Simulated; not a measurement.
# Electron bands of CsPbBr₃ by PBE, RPBE and r²SCAN

CsPbBr₃ (space group Pm3̄m, No. 221), a = 5.870 Å. The same cell and path were run with PBE, RPBE and r²SCAN. Each set has its zero at its own valence-band top.

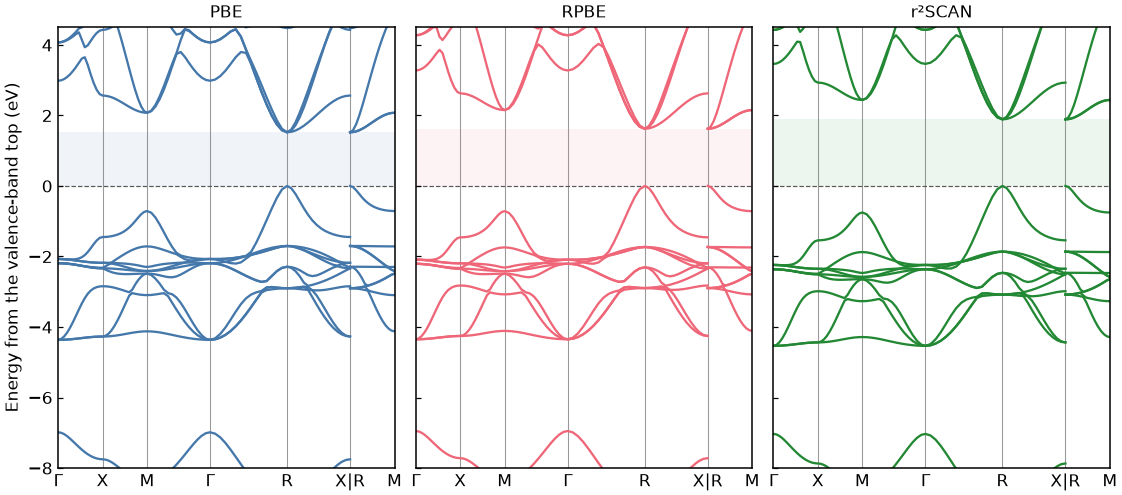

| functional | gap on the path (eV) | smallest vertical gap (eV) | valence top | conduction bottom |
| --- | --- | --- | --- | --- |
| PBE | 1.52 | 1.52 | R | R |
| RPBE | 1.62 | 1.62 | R | R |
| r²SCAN | 1.89 | 1.89 | R | R |

r²SCAN gives the widest gap on this path, 1.89 eV, and PBE the narrowest, 1.52 eV: 0.37 eV apart. Both band edges stay at the same points. The run leaves out spin–orbit coupling, which for Pb splits and shifts bands noticeably.

Unless a measurement is named, the values are calculated.

What the underlying runs cost (SCF, bands and DOS, CsPbBr3, 5 atoms, k-mesh 4×4×4, dense mesh 8×8×8), all on 2 threads of Arm Neoverse V2, shared host:

| level | cutoff | wall time |
| --- | --- | --- |
| PBE | 420 eV | 18 s |
| RPBE | 420 eV | 17 s |
| r2SCAN | 500 eV | 38 s |
